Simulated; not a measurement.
# The vacancy V_C in SiC (F-43m) at charge −2

One charge state (−2) of a vacancy in SiC (F-43m), run in a cell of 54 host atoms with 1 C taken out.

Program: an electronic-structure code. Level of theory: plane-wave PAW DFT, r2SCAN; relaxation and single points of a defect supercell at fixed charge in a uniform background. Results are calculated unless marked as measured.

## (1) The starting structure

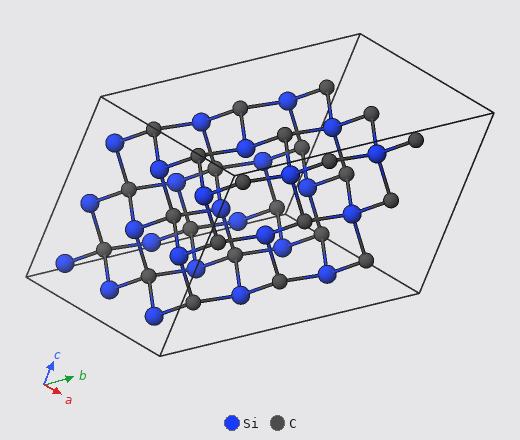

The cell as given, slightly off an axis (silicon blue, carbon dark grey).

The cell holds 53 atoms: 27 Si and 26 C. Its edges and angles: a = 9.519 Å, b = 9.519 Å, c = 9.519 Å, α = 60.0°, β = 60.0°, γ = 60.0°. It derives from SiC (space group F-43m). Nearest the centre at fractional (0.417, 0.417, 0.417): Si27 at 1.94 Å, Si44 at 1.94 Å, Si28 at 1.94 Å, Si32 at 1.94 Å, C24 at 3.17 Å, C26 at 3.17 Å, C45 at 3.17 Å, C16 at 3.17 Å. The cell carries charge −2.

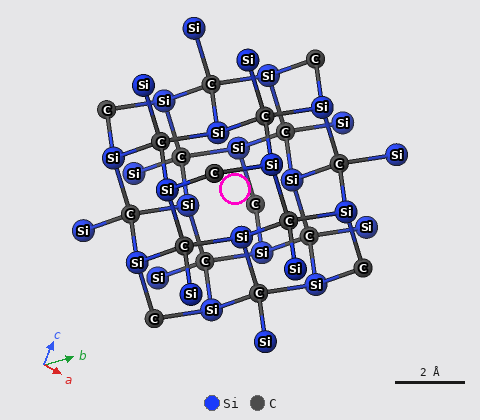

The atoms within 5 Å of the centre. A ring marks the centre wherever it is empty.

The host's dielectric constants go in as inputs: 7.06 for the electrons alone, 10.43 with the ions, computed on the host (DFPT, PBEsol, on the r2SCAN cell), and a cell off the functional's own equilibrium shifts the ionic part.

The relaxed host is scaled by +3.0 % along all axes; the dielectric constants are those of the unstrained host.

The cell's shortest repeat is 9.5 Å.

The total moment is held at 2 μB.

## (2) Geometry, r2SCAN

Each atom starts 0.05 Å or so off its site in a random direction: a symmetric start keeps its symmetry, and would miss off-centre moves and Jahn–Teller distortions. Forces are taken on a 2×2×2 shifted mesh. The cell holds 2 electrons more than the neutral one, with a uniform background that keeps it neutral on the whole. The moment is locked at 2 μB to get this spin state; other moments, where tried, are runs of their own.

Contents of qm2_M2.relax/input.yaml:

```yaml
crystal:
  lattice:
    - [0.0, 6.73093539, 6.73093539]
    - [6.73093539, 0.0, 6.73093539]
    - [6.73093539, 6.73093539, 0.0]
  atoms:
    - { symbol: Si, position: [0.0, 0.0, 0.0] }
    - { symbol: C, position: [0.08333333, 0.08333333, 0.08333333] }
    - { symbol: Si, position: [0.0, 0.0, 0.33333333] }
    - { symbol: C, position: [0.08333333, 0.08333333, 0.41666667] }
    - { symbol: Si, position: [0.0, 0.0, 0.66666667] }
    - { symbol: C, position: [0.08333333, 0.08333333, 0.75] }
    - { symbol: Si, position: [0.0, 0.33333333, 0.0] }
    - { symbol: C, position: [0.08333333, 0.41666667, 0.08333333] }
    - { symbol: Si, position: [0.0, 0.33333333, 0.33333333] }
    - { symbol: C, position: [0.08333333, 0.41666667, 0.41666667] }
    - { symbol: Si, position: [0.0, 0.33333333, 0.66666667] }
    - { symbol: C, position: [0.08333333, 0.41666667, 0.75] }
    - { symbol: Si, position: [0.0, 0.66666667, 0.0] }
    - { symbol: C, position: [0.08333333, 0.75, 0.08333333] }
    - { symbol: Si, position: [0.0, 0.66666667, 0.33333333] }
    - { symbol: C, position: [0.08333333, 0.75, 0.41666667] }
    - { symbol: Si, position: [0.0, 0.66666667, 0.66666667] }
    - { symbol: C, position: [0.08333333, 0.75, 0.75] }
    - { symbol: Si, position: [0.33333333, 0.0, 0.0] }
    - { symbol: C, position: [0.41666667, 0.08333333, 0.08333333] }
    - { symbol: Si, position: [0.33333333, 0.0, 0.33333333] }
    - { symbol: C, position: [0.41666667, 0.08333333, 0.41666667] }
    - { symbol: Si, position: [0.33333333, 0.0, 0.66666667] }
    - { symbol: C, position: [0.41666667, 0.08333333, 0.75] }
    - { symbol: Si, position: [0.33333333, 0.33333333, 0.0] }
    - { symbol: C, position: [0.41666667, 0.41666667, 0.08333333] }
    - { symbol: Si, position: [0.33333333, 0.33333333, 0.33333333] }
    - { symbol: Si, position: [0.33333333, 0.33333333, 0.66666667] }
    - { symbol: C, position: [0.41666667, 0.41666667, 0.75] }
    - { symbol: Si, position: [0.33333333, 0.66666667, 0.0] }
    - { symbol: C, position: [0.41666667, 0.75, 0.08333333] }
    - { symbol: Si, position: [0.33333333, 0.66666667, 0.33333333] }
    - { symbol: C, position: [0.41666667, 0.75, 0.41666667] }
    - { symbol: Si, position: [0.33333333, 0.66666667, 0.66666667] }
    - { symbol: C, position: [0.41666667, 0.75, 0.75] }
    - { symbol: Si, position: [0.66666667, 0.0, 0.0] }
    - { symbol: C, position: [0.75, 0.08333333, 0.08333333] }
    - { symbol: Si, position: [0.66666667, 0.0, 0.33333333] }
    - { symbol: C, position: [0.75, 0.08333333, 0.41666667] }
    - { symbol: Si, position: [0.66666667, 0.0, 0.66666667] }
    - { symbol: C, position: [0.75, 0.08333333, 0.75] }
    - { symbol: Si, position: [0.66666667, 0.33333333, 0.0] }
    - { symbol: C, position: [0.75, 0.41666667, 0.08333333] }
    - { symbol: Si, position: [0.66666667, 0.33333333, 0.33333333] }
    - { symbol: C, position: [0.75, 0.41666667, 0.41666667] }
    - { symbol: Si, position: [0.66666667, 0.33333333, 0.66666667] }
    - { symbol: C, position: [0.75, 0.41666667, 0.75] }
    - { symbol: Si, position: [0.66666667, 0.66666667, 0.0] }
    - { symbol: C, position: [0.75, 0.75, 0.08333333] }
    - { symbol: Si, position: [0.66666667, 0.66666667, 0.33333333] }
    - { symbol: C, position: [0.75, 0.75, 0.41666667] }
    - { symbol: Si, position: [0.66666667, 0.66666667, 0.66666667] }
    - { symbol: C, position: [0.75, 0.75, 0.75] }
  host:
    repeats: [3, 3, 3]
    atoms:
      - { symbol: Si, position: [0.0, 0.0, 0.0] }
      - { symbol: C, position: [0.25, 0.25, 0.25] }
total_charge: -2
basis:
  ecutwfc: 500
  xc_grid: 2
hamiltonian:
  xc: r2scan
  pseudopotentials: { kind: paw, paw: { folder: soft_1 } }
kpoints:
  mp_grid: { grid: [2, 2, 2], shift: [0.5, 0.5, 0.5] }
magnetization:
  spin_polarized: true
  initial_magnetization: 2
  spin_locking: { lock_magnetization: hard }
scf:
  occupations: { method: fixed }
  max_iter: 60
output:
  forces: true
  charged_corrections:
    epsilon: 7.06
    static_epsilon: 10.43
    defect_position: [0.416667, 0.416667, 0.416667]
relax:
  f_tol: 0.02
  max_steps: 80
  random_displacement: { amplitude: 0.05, seed: 5756 }
checkpoint:
  write: "../qm2_M2.relax.run"
  compress: false
  write_wavefunctions: true
  write_every: 100000
```

On the command line:

```
$ dft run input.yaml --threads 4 --pin off --max-ram 7536MiB --backend cpu --events-out ev --progress --plain --runs-dir out
```

Numbers of over 12 decimals in the logs are rounded to 6 here.

The program printed:

```text
[... repeated set-up lines and file paths are left out, and long positions are rounded to six places ...]
Warning: This run holds its total moment fixed (magnetization.spin_locking.lock_magnetization: hard) and mixes its density by anderson or broyden (scf.mixing.algorithm, typed or taken by auto). [...]
Engine: dft, aarch64-unknown-linux-gnu
Pseudopotentials: kind: paw
Pseudopotential: Si, paw, valence charge 4, recommended cutoff 500 eV (meta_gga), soft_1/Si.paw
Pseudopotential: C, paw, valence charge 4, recommended cutoff 500 eV (meta_gga), soft_1/C.paw
Functional definition: r2SCAN
  parameter k0 = 0.174
  parameter k1 = 0.065
  parameter a1 = 4.9479
  exchange = r2scan_x(k0 = k0, k1 = k1, a1 = a1)
  correlation = r2scan_c
Crystal: 53 atoms, lattice volume = 609.897 Å³
Basis set: ecut = 500 eV, 15473 PW (Γ), exchange–correlation on 144×144×144 points (8 copies of the dense FFT grid, shifted against one another)
Bands: 161, of which v1, the nominal top of the filled ones, is band 107 counted from 1 (106 counted from 0)
Symmetry: 1 space group operations
k-points: 4 of 8 (time reversal used)
Non-local potential: Si, projectors of the file, l = 0: 2, l = 1: 2, l = 2: 1
Non-local potential: C, projectors of the file, l = 0: 2, l = 1: 2, l = 2: 1
PAW form: soft (Blöchl's): semilocal exchange-correlation on the pseudo side does not see the compensation charge
PAW frozen core: Si, regenerated for the run's functional (the file was generated under x = pbe(κ = 0.804, μ = 0.219515), c = pbe(β = 0.066725))
PAW frozen core: C, regenerated for the run's functional (the file was generated under x = pbe(κ = 0.804, μ = 0.219515), c = pbe(β = 0.066725))
PAW one-centre angular grid: Si, 302 points (default); XC on 160 Gauss nodes
PAW one-centre angular grid: C, 302 points (default); XC on 219 of its mesh's 2255 points in the sphere
Initial density: superposition of atomic densities (chi_scale 0.1, normalization cell)
Starting moments: Σ|m| = 2 μB on 53 of 53 sites
Initial wavefunctions: pseudopotential atomic-orbital guess
Functional: x = r2scan, c = r2scan; τ floored in thin density (d = 2e-4 eV/Å³)
SCF iter   1: F=—  HF=-23812.105833 eV  |F-HF|=—  |Δ(HF+E_count)|=         —  Δρ=6.16e-2 (↑6.01e-2 ↓6.16e-2)  dr2=1.18e2  dr2_τ=2.96e0  dr2_m=5.15e-2  M=2.000 μB ∫|m|=2.000 μB  β_m=1.20  ethr=3.10e-3  ⟨swp⟩=5.0  Hψ=4508  notcnv=0  defer=400
preconditioner: auto → Resta (q_TF=auto, 2.291 Å⁻¹)  ε∞=4.0  [insulator: Δε(μ)=0.112 eV  Ē_g=12.707 eV  n_scr=136 (ndim 8)  ℏωp=22.0 eV  f_vac=0.000  ε∞_Penn≈4.0]
spin=Collinear: Resta preconditioning applied to the charge; magnetization (m = ρ↑ − ρ↓) channel mixes plain (no charge-response kernel on spin).
SCF iter   2: F=—  HF=-23789.842116 eV  |F-HF|=—  |Δ(HF+E_count)|=    2.23e1  Δρ=3.52e-2 (↑3.52e-2 ↓3.50e-2)  dr2=3.70e1  dr2_τ=1.53e-1  dr2_m=6.23e-3  M=2.000 μB ∫|m|=2.061 μB  β_m=1.20  ethr=3.10e-3  ⟨swp⟩=3.0  Hψ=2271  notcnv=0  defer=408  κ⁻¹=1.0e0(r=1)
SCF iter   3: F=—  HF=-23783.671983 eV  |F-HF|=—  |Δ(HF+E_count)|=    6.17e0  Δρ=1.44e-2 (↑1.44e-2 ↓1.43e-2)  dr2=3.41e0  dr2_τ=1.44e-2  dr2_m=1.32e-3  M=2.000 μB ∫|m|=2.444 μB  β_m=1.20  ethr=3.10e-3  ⟨swp⟩=3.0  Hψ=2053  notcnv=0  defer=410  κ⁻¹=5.9e-2(r=2)
SCF iter   4: F=—  HF=-23784.001741 eV  |F-HF|=—  |Δ(HF+E_count)|=   3.30e-1  Δρ=9.53e-3 (↑9.53e-3 ↓9.50e-3)  dr2=1.28e0  dr2_τ=6.24e-3  dr2_m=2.52e-4  M=2.000 μB ∫|m|=2.627 μB  β_m=1.20  ethr=1.59e-3  ⟨swp⟩=1.9  Hψ=1445  notcnv=0  defer=414  κ⁻¹=3.9e-3(r=3)
SCF iter   5: F=—  HF=-23784.215310 eV  |F-HF|=—  |Δ(HF+E_count)|=   2.14e-1  Δρ=9.94e-4 (↑9.94e-4 ↓9.78e-4)  dr2=2.02e-2  dr2_τ=2.72e-4  dr2_m=3.18e-4  M=2.000 μB ∫|m|=2.784 μB  β_m=1.20  ethr=5.98e-4  ⟨swp⟩=3.4  Hψ=1795  notcnv=0  defer=410  κ⁻¹=1.2e-4(r=4)
SCF iter   6: F=—  HF=-23784.219757 eV  |F-HF|=—  |Δ(HF+E_count)|=   4.45e-3  Δρ=6.91e-4 (↑6.83e-4 ↓6.91e-4)  dr2=8.32e-3  dr2_τ=4.84e-5  dr2_m=3.81e-5  M=2.000 μB ∫|m|=2.752 μB  β_m=1.20  ethr=9.43e-6  ⟨swp⟩=2.4  Hψ=1576  notcnv=0  defer=416  κ⁻¹=6.8e-5(r=5)
SCF iter   7: F=—  HF=-23784.222187 eV  |F-HF|=—  |Δ(HF+E_count)|=   2.43e-3  Δρ=3.22e-4 (↑3.22e-4 ↓3.18e-4)  dr2=1.92e-3  dr2_τ=7.97e-6  dr2_m=1.46e-5  M=2.000 μB ∫|m|=2.724 μB  β_m=1.20  ethr=3.89e-6  ⟨swp⟩=2.4  Hψ=1958  notcnv=0  defer=416  κ⁻¹=4.2e-6(r=6)
SCF iter   8: F=—  HF=-23784.222791 eV  |F-HF|=—  |Δ(HF+E_count)|=   6.05e-4  Δρ=1.23e-4 (↑1.22e-4 ↓1.23e-4)  dr2=3.72e-4  dr2_τ=1.48e-6  dr2_m=6.29e-6  M=2.000 μB ∫|m|=2.730 μB  β_m=1.20  ethr=8.96e-7  ⟨swp⟩=2.1  Hψ=1562  notcnv=0  defer=416  κ⁻¹=1.7e-6(r=7)
SCF iter   9: F=—  HF=-23784.222922 eV  |F-HF|=—  |Δ(HF+E_count)|=   1.30e-4  Δρ=3.88e-5 (↑3.67e-5 ↓3.88e-5)  dr2=2.95e-5  dr2_τ=1.31e-7  dr2_m=8.69e-7  M=2.000 μB ∫|m|=2.735 μB  β_m=1.20  ethr=1.74e-7  ⟨swp⟩=2.1  Hψ=1649  notcnv=0  defer=416  κ⁻¹=3.7e-7(r=8)
SCF iter  10: F=—  HF=-23784.222932 eV  |F-HF|=—  |Δ(HF+E_count)|=   1.05e-5  Δρ=1.76e-5 (↑1.76e-5 ↓1.73e-5)  dr2=5.52e-6  dr2_τ=3.15e-8  dr2_m=8.73e-8  M=2.000 μB ∫|m|=2.735 μB  β_m=1.20  ethr=4.67e-9  ⟨swp⟩=5.0  Hψ=3796  notcnv=0  κ⁻¹=1.5e-7(r=8)
SCF iter  11: F=-23784.222932 eV  HF=-23784.222932 eV  |F-HF|=6.54e-8  |Δ(HF+E_count)|=   4.16e-7  Δρ=9.56e-6 (↑9.42e-6 ↓9.56e-6)  dr2=1.64e-6  dr2_τ=9.02e-9  dr2_m=2.21e-8  M=2.000 μB ∫|m|=2.735 μB  ethr=2.58e-9  ⟨swp⟩=4.0  Hψ=3061  notcnv=0
SCF 1 converged in 11 iterations: F = -23784.222932 eV  dr2 = 1.64e-6
  greatest PAW one-centre occupation: 0.662 electrons in one spin orbital (limit 2), on the C atom at site 42 (counted from 0), in its partial waves of l = 0
relax step   1: F+E_penalty+E_count = -23784.22293177 eV  Δ(F+E_penalty+E_count) = +0.000e0 eV  max|allowed force component| = 1.421e0 eV/Å  Δτ_max = 0.0000 Å  (11 SCF iters, dr2 threshold 1.00e-5 eV, accepted)
[... the SCF cycles and remarks between the steps are left out from here to the last step ...]
relax step   2: F+E_penalty+E_count = -23785.22088568 eV  Δ(F+E_penalty+E_count) = -9.980e-1 eV  max|allowed force component| = 8.622e-1 eV/Å  Δτ_max = 0.0710 Å  (7 SCF iters, dr2 threshold 1.00e-4 eV, accepted)
relax step   3: F+E_penalty+E_count = -23785.61014499 eV  Δ(F+E_penalty+E_count) = -3.893e-1 eV  max|allowed force component| = 2.505e-1 eV/Å  Δτ_max = 0.0454 Å  (7 SCF iters, dr2 threshold 4.65e-5 eV, accepted)
relax step   4: F+E_penalty+E_count = -23785.66602175 eV  Δ(F+E_penalty+E_count) = -5.588e-2 eV  max|allowed force component| = 1.532e-1 eV/Å  Δτ_max = 0.0345 Å  (9 SCF iters, dr2 threshold 5.30e-6 eV, accepted)
[...]
SCF iter   3: F=—  HF=-23785.757171 eV  |F-HF|=—  |Δ(HF+E_count)|=   2.57e-5  Δρ=6.33e-5 (↑6.08e-5 ↓6.33e-5)  dr2=8.36e-5  dr2_τ=1.36e-7  dr2_m=2.74e-7  M=2.000 μB ∫|m|=2.116 μB  β_m=1.20  ethr=1.78e-7  ⟨swp⟩=2.0  Hψ=1557  notcnv=0  defer=380  κ⁻¹=1.8e-1(r=2)
SCF iter   4: F=—  HF=-23785.756955 eV  |F-HF|=—  |Δ(HF+E_count)|=   2.16e-4  Δρ=2.38e-5 (↑2.32e-5 ↓2.38e-5)  dr2=1.28e-5  dr2_τ=3.15e-8  dr2_m=2.52e-7  M=2.000 μB ∫|m|=2.116 μB  β_m=1.20  ethr=3.91e-8  ⟨swp⟩=2.0  Hψ=1557  notcnv=0  defer=376  κ⁻¹=1.6e-2(r=3)
SCF iter   5: F=—  HF=-23785.756959 eV  |F-HF|=—  |Δ(HF+E_count)|=   3.99e-6  Δρ=9.38e-6 (↑8.33e-6 ↓9.38e-6)  dr2=2.14e-6  dr2_τ=4.45e-9  dr2_m=2.56e-8  M=2.000 μB ∫|m|=2.116 μB  β_m=1.20  ethr=5.97e-9  ⟨swp⟩=2.5  Hψ=1731  notcnv=0  defer=376  κ⁻¹=2.5e-3(r=4)
SCF iter   6: F=—  HF=-23785.756959 eV  |F-HF|=—  |Δ(HF+E_count)|=   6.41e-7  Δρ=4.36e-6 (↑4.06e-6 ↓4.36e-6)  dr2=3.63e-7  dr2_τ=1.03e-9  dr2_m=1.15e-8  M=2.000 μB ∫|m|=2.116 μB  β_m=1.20  ethr=9.99e-10  ⟨swp⟩=2.0  Hψ=1560  notcnv=0  defer=376  κ⁻¹=8.8e-4(r=5)
SCF iter   7: F=—  HF=-23785.756959 eV  |F-HF|=—  |Δ(HF+E_count)|=   1.49e-7  Δρ=2.31e-6 (↑2.31e-6 ↓2.27e-6)  dr2=1.20e-7  dr2_τ=3.00e-10  dr2_m=6.91e-10  M=2.000 μB ∫|m|=2.116 μB  β_m=1.20  ethr=4.67e-11  ⟨swp⟩=4.5  Hψ=3774  notcnv=0  κ⁻¹=1.4e-4(r=6)
SCF iter   8: F=-23785.756959 eV  HF=-23785.756959 eV  |F-HF|=6.99e-9  |Δ(HF+E_count)|=   3.80e-8  Δρ=7.73e-7 (↑7.57e-7 ↓7.73e-7)  dr2=1.00e-8  dr2_τ=4.59e-11  dr2_m=4.13e-10  M=2.000 μB ∫|m|=2.116 μB  ethr=4.67e-11  ⟨swp⟩=4.0  Hψ=3655  notcnv=0
SCF 14 converged in 8 iterations: F = -23785.756959 eV  dr2 = 1.00e-8
relax step  14: F+E_penalty+E_count = -23785.75695941 eV  Δ(F+E_penalty+E_count) = -2.706e-4 eV  max|allowed force component| = 8.309e-3 eV/Å  Δτ_max = 0.0096 Å  (8 SCF iters, accepted)
NSCF: frozen V_eff on 4 k-points
the band table was solved once a step of the walk had ended and its energy, with any forces and stress, was formed, with the checks that follow a solve (7631 applications of the Hamiltonian). They found nothing against the state; [...]
iter 1 solved again at ethr=4.70e-12 eV; its pass at ethr=3.10e-3 eV (dr2=1.01e-8 eV) is discarded
SCF iter   1: F=—  HF=-23785.756959 eV  |F-HF|=—  |Δ(HF+E_count)|=         —  Δρ=7.73e-7 (↑7.57e-7 ↓7.73e-7)  dr2=1.00e-8  dr2_τ=4.59e-11  dr2_m=4.13e-10  M=2.000 μB ∫|m|=2.116 μB  β_m=1.20  ethr=4.70e-12  ⟨swp⟩=1.0  Hψ=3600  notcnv=0
SCF iter   2: F=-23785.756959 eV  HF=-23785.756959 eV  |F-HF|=3.43e-9  |Δ(HF+E_count)|=   5.80e-9  Δρ=5.50e-7 (↑5.48e-7 ↓5.50e-7)  dr2=5.63e-9  dr2_τ=1.85e-11  dr2_m=3.01e-11  M=2.000 μB ∫|m|=2.116 μB  ethr=4.68e-12  ⟨swp⟩=3.0  Hψ=2666  notcnv=0
SCF 15 converged in 2 iterations: F = -23785.756959 eV  dr2 = 5.63e-9
NSCF: frozen V_eff on 4 k-points
the band table was solved once a step of the walk had ended and its energy, with any forces and stress, was formed, with the checks that follow a solve (4843 applications of the Hamiltonian). They found nothing against the state; [...]
SCF converged after 2 iterations
Stability not checked: this state was not tested for a lower state beside it, because the mixer in use, unlike msr1, does not test its closes by its own steps (another_mixer; see scf.mixing.algorithm and scf.lower_state_search)
Magnetization: 2.0000 μB (108.0000 up, 106.0000 down)
Absolute magnetization: 2.1198 μB (∫|ρ↑−ρ↓|, with the PAW one-centre terms)
Spin contamination: 0.0256 ħ² per cell (⟨S²⟩ above its minimum at these occupations)
Per-site moments (μB) at R_I (Å): [(0.000397952, 0.800946), (-0.00114646, 0.800946), (0.00415541, 0.789896), [... 50 left out ...]
Free energy (F): -23785.756959 eV
Harris-Foulkes:  -23785.756959 eV  (|F-HF|=3.43e-9)
Internal energy: -23785.756959 eV  (E = F + TS)
E sigma→0 (E₀):  -23785.756959 eV
Fermi energy:    10.293391 (↑ 10.293391, ↓ 10.121701) eV
--- Per-component energies (eV) ---
  E_band       = 491.273897
  E_kinetic    = 3422.411324
  E_local      = -2711.223718  (includes V_loc(G=0)·N_el)
  E_nonlocal   = 1150.519689
  E_hartree    = 901.319109
  E_xc         = -2665.680576
  E_vxc        = -3081.857236  (∫ρ·V_xc dr)
  E_paw        = -16627.018355  (= ΣΔE_a)
  E_vpaw       = -235.498507  (= ΣTr[D̂ρ^β])
  E_aug_tail   = 0.000408  (compensation charges beyond the density's cutoff)
  E_vtau       = 144.283768  (kinetic-family band-sum trace: ∫τ·v_τ [+ j·A + Jᵃ·Aᵃ] dr)
  E_ewald      = -7253.377026
  E_core_change = -2.707815  (= ΣΔE_core)
  E_smearing   = -0.000000  (= −TS)
  E_closure    = -0.000000  (closes the sum)
  E_deformation_potential = -32.687132  (in the stress; not in F)
  Σ components = -23785.756959   (vs F -23785.756959, Δ=0.00e0)
--- Forces (eV/Å), atoms counted from 1 ---
  atom   1  Si     0.00225333    -0.00139935    -0.00212813
  atom   2  C      0.00068002    -0.00125908    -0.00053754
  [... 7 atoms left out ...]
  atom  10  C      0.00329092     0.00636935     0.00500142
  [... 1 atom left out ...]
  atom  12  C     -0.00427925     0.00104272     0.00616887
  [... 3 atoms left out ...]
  atom  16  C     -0.00219986     0.00218288    -0.00069533
  [... 7 atoms left out ...]
  atom  24  C     -0.00481637     0.00162062     0.00056993
  [... 1 atom left out ...]
  atom  26  C     -0.00260790     0.00329461     0.00469967
  atom  27  Si     0.00497330    -0.00773044    -0.00219913
  atom  28  Si     0.00726630    -0.00006914    -0.00823517
  atom  29  C     -0.00399961    -0.00261314     0.00158000
  [... 2 atoms left out ...]
  atom  32  Si     0.00440234    -0.00700170     0.00020272
  [... 11 atoms left out ...]
  atom  44  Si    -0.00738642     0.00679001     0.00423115
  [... 9 atoms left out ...]
  max |Σ_I F_I| component: 5.04e-3 eV/Å
--- Charged-cell corrections in eV (Makov–Payne, q = -2.000 e, ε = 10.430) ---
  F (periodic)     = -23785.756959  (uncorrected; the corrections below are reported, never added to it)
  E_corr1          = +0.940412  (monopole, q²α_M/2εL)
  F Makov-Payne    = -23784.816547  (F + E_corr1; no measured alignment; for a localised charge, not one spread in a band: unchecked)
  no potential alignment in this run, which stands beside a crystal: run the host's input off dft write-host-input, and read the two finished runs by dft place-levels (neither reads a slab, a wire or a sheet, whose cell leaves a vacuum)
--- Band table (eV; the first three rows and the last of 8) ---
  k-point 0 ↑: bands = ["-7.2322", "-6.2241", "-5.6240", "-5.6099", [... 153 left out ...] "16.0916", "16.1213", "16.4053", "16.5662"]
  k-point 1 ↑: bands = ["-6.9048", "-6.5409", "-6.2244", "-5.9122", [... 153 left out ...] "16.0039", "16.1012", "16.1590", "16.2935"]
  [... further k-points left out ...]
--- Relaxed structure (14 steps of the walk, 13 accepted, 0 SCFs on fresh bases) ---
  F+E_penalty+E_count = -23785.75695941 eV   max|allowed force component| = 8.309e-3 eV/Å
  atoms:
    - { symbol: Si, position: [7.93008815414719e-5, 0.000676, -3.157988058669764e-5] }
    - { symbol: C, position: [0.082772, 0.084240, 0.083536] }
    [... 7 atoms left out ...]
    - { symbol: C, position: [0.085325, 0.417029, 0.416328] }
    [... 1 atom left out ...]
    - { symbol: C, position: [0.078390, 0.419086, 0.752808] }
    [... 3 atoms left out ...]
    - { symbol: C, position: [0.078422, 0.753497, 0.418383] }
    [... 7 atoms left out ...]
    - { symbol: C, position: [0.415700, 0.084885, 0.750151] }
    [... 1 atom left out ...]
    - { symbol: C, position: [0.418189, 0.417817, 0.079289] }
    - { symbol: Si, position: [0.354194, 0.334203, 0.333570] }
    - { symbol: Si, position: [0.331561, 0.346704, 0.654103] }
    - { symbol: C, position: [0.415391, 0.418659, 0.752617] }
    [... 2 atoms left out ...]
    - { symbol: Si, position: [0.331541, 0.654848, 0.346001] }
    [... 11 atoms left out ...]
    - { symbol: Si, position: [0.649039, 0.331817, 0.331130] }
    [... 9 atoms left out ...]
```

The job ended after 13 min (4 threads of Arm Neoverse V1, shared host; peak memory 3.4 GiB; 51 min of CPU time).

(Continued in part 2 of 2.)

[Logs are printed without paths, hosts, clocks, repeated set-up lines and the standing remarks that a program may print on its own settings, such as how far it seeks lower states.]

[Hosts, paths, dates, database ids (printed as entryN), source tags and the programs' standing remarks are cut or masked in the printed files.]

[A defect's name tells the site on which it was built; relaxed atoms can leave that site.]

[For some hosts the program warned that the k-mesh of the response run may be too coarse for force constants and the static dielectric constant; such warnings are not shown here.]
